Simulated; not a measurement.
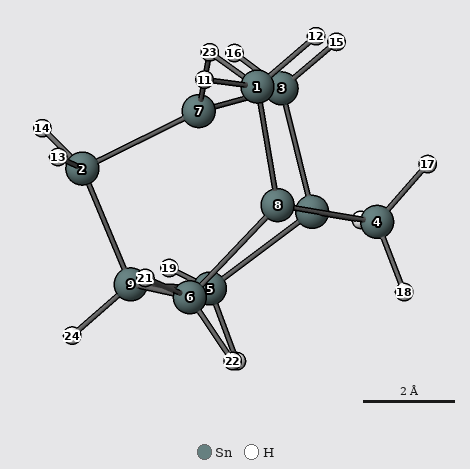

Fig. 1: The structure (ball-and-stick view, seen at a tilt; atoms are numbered from 1 in the order of the input). Sticks mark near contacts.

## Single-point calculation, with input and output: Sn10H15 (charge +2)

System: Sn10H15 (Sn10H16 off sphere), charge +2, multiplicity 2.
Method: UKS PBE0-D4/def2-TZVP.

The geometry comes from this level: PBE-D4/def2-SVP.

Input file
```yaml
crystal:
  periodic: [false, false, false]
  atoms:
    - {symbol: Sn, position_ang: [-0.022184, -3.767096, 0.000981]}
    - {symbol: Sn, position_ang: [0.459156, 0.042982, -3.310427]}
    - {symbol: Sn, position_ang: [-3.308526, 0.066289, 0.438901]}
    - {symbol: Sn, position_ang: [-0.191053, -0.115013, 3.313495]}
    - {symbol: Sn, position_ang: [0.062011, 3.383242, 0.079600]}
    - {symbol: Sn, position_ang: [3.314569, -0.092241, -0.212671]}
    - {symbol: Sn, position_ang: [-1.158102, -1.011527, -1.162544]}
    - {symbol: Sn, position_ang: [1.129461, -1.358448, 1.113996]}
    - {symbol: Sn, position_ang: [1.794209, 1.873737, -1.600197]}
    - {symbol: Sn, position_ang: [-1.590826, 1.855676, 1.819014]}
    - {symbol: H, position_ang: [0.907102, -4.640756, -1.150797]}
    - {symbol: H, position_ang: [-1.179491, -4.604410, 0.956686]}
    - {symbol: H, position_ang: [1.412908, -1.281581, -3.869459]}
    - {symbol: H, position_ang: [-0.758782, 0.536612, -4.427354]}
    - {symbol: H, position_ang: [-3.929781, -1.260168, 1.351339]}
    - {symbol: H, position_ang: [-4.378525, 0.615782, -0.799046]}
    - {symbol: H, position_ang: [-1.227259, -1.273689, 4.057799]}
    - {symbol: H, position_ang: [1.099271, 0.432176, 4.314145]}
    - {symbol: H, position_ang: [-0.966233, 4.322010, -0.936946]}
    - {symbol: H, position_ang: [1.079617, 4.343396, 1.086387]}
    - {symbol: H, position_ang: [4.063354, -1.242696, -1.256662]}
    - {symbol: H, position_ang: [4.312339, 0.445357, 1.085185]}
    - {symbol: H, position_ang: [-1.267978, -2.963748, -1.249038]}
    - {symbol: H, position_ang: [2.850807, 2.860513, -2.553151]}
    - {symbol: H, position_ang: [-2.543163, 2.831099, 2.886867]}
basis:
  gaussian: {orbitals: def2-TZVP, fitting: {mean_field: def2-universal-jkfit}, initial_orbitals: start.molden}
total_charge: 2
magnetization: {spin_polarized: true, initial_magnetization: 1}
hamiltonian: {xc: pbe0, dispersion: d4}
scf: {omitted_lower_state_checks: [starts]}
output: {orbitals: {seedname: orbitals}}
```

Launch command:
```bash
dft run in.yaml --threads 2 --pin off --events-out ev --progress --plain --max-ram 22528MiB --backend cuda --devices 0, --max-vram 18GiB
```

What the program printed
```
Functional definition: PBE0
  name "PBE0"
  cite "Adamo & Barone, J. Chem. Phys. 110, 6158 (1999) doi:10.1063/1.478522"
  cite "Perdew, Burke & Ernzerhof, Phys. Rev. Lett. 77, 3865 (1996) doi:10.1103/PhysRevLett.77.3865"
  parent pbe
  parameter a = 0.25
  parameter kappa = 0.804
  parameter beta = 0.06672455060314922
  exchange = (1 - a)*pbe_x(kappa = kappa, mu = beta*pi^2/3) + a*exact_x
  correlation = pbe_c(beta = beta)
these checks for a lower state are left out or cut short: starts
2450 factors; integrals over basis functions are off by at most 6.1e-1 eV
mean field evaluation 1: about -58547.6352 eV, gradient 2.1e1 eV
mean field evaluation 2: about -58549.0465 eV, gradient 1.4e0 eV
mean field evaluation 4: about -58549.0700 eV, gradient 4.9e-2 eV
mean field evaluation 8: about -58549.0700 eV, gradient 1.5e-5 eV
mean field -58549.07002215 eV, -2151.6386373290 hartree, gradient 1.5e-5 eV, S^2 0.756306; 0 other end points of the search recorded, 0 dependent functions left out
reference -58549.07011035 eV, -2151.6386405704 hartree; 117, 116 occupied and 473, 474 virtual orbitals, 2450 factors
Total energy: -58550.31457486 eV, -2151.6843737974 hartree
Checks for a lower state left out: starts
```

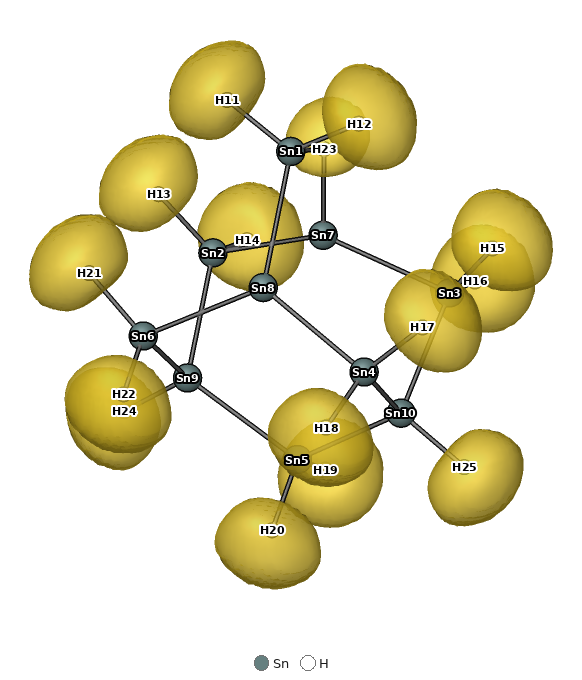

Fig. 2: Isosurface of the electron localisation function at 0.9 (yellow), seen at a tilt. Only the valence region is drawn (cores and ρ < 0.01 e/Å³ removed). Values along some short contacts: Sn–Sn (2.84 Å): the ELF peaks at about 0.75 between the atoms (a shared electron pair). Sn–H (1.72 Å): the ELF climbs to about 1 towards the hydrogen, as it does in any bond to H.

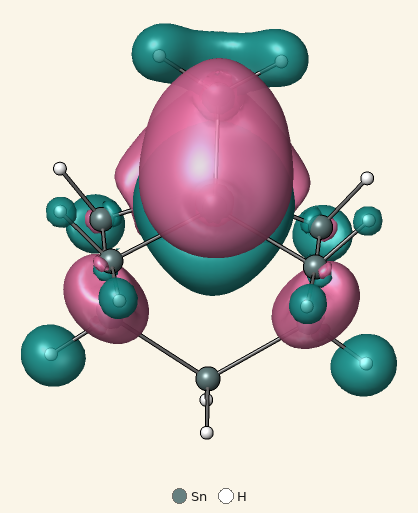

Fig. 3: The LUMO (β) at ±0.04 Å⁻³ᐟ² (teal and pink are the two phases), seen face on. By Hirshfeld shares it lies mainly on Sn8 (35 %), Sn7 (30 %) and Sn1 (10 %). Its energy is −10.84 eV.

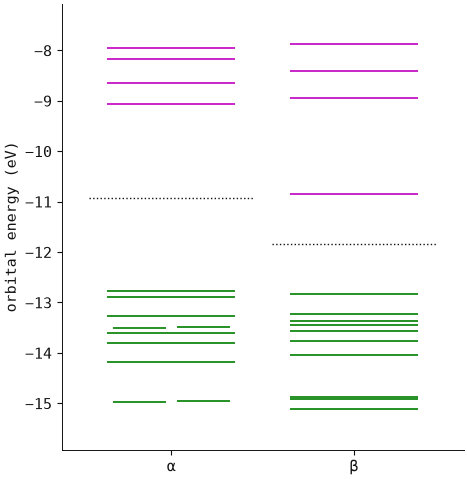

Fig. 4: Orbital energies near the frontier for α and β spins; the dotted line parts filled from empty levels, and levels within 0.02 eV of each other stand side by side. α: highest filled −12.78 eV, lowest empty −9.07 eV, 3.71 eV apart; β: highest filled −12.84 eV, lowest empty −10.84 eV, 2.00 eV apart.

Results in brief

| quantity | value |
| --- | --- |
| outcome | converged |
| total energy | −58550.3146 eV |
| mean-field energy | −58549.0701 eV |
| dispersion energy | −1.2445 eV |
| ⟨S²⟩ | 0.756 |
| SCF solution under orbital rotations | stable |
| HOMO (either spin) | −12.78 eV |
| LUMO (either spin) | −10.84 eV |
| hardware | 2 CPU threads and a GPU, shared host |
| wall time | 11 s (CPU time 12 s) |
| peak memory | 1.1 GiB |

Hardware used: one NVIDIA H100 GPU, with 2 threads of AMD EPYC 7R13. The machine and GPU were shared, and the program was a development build.
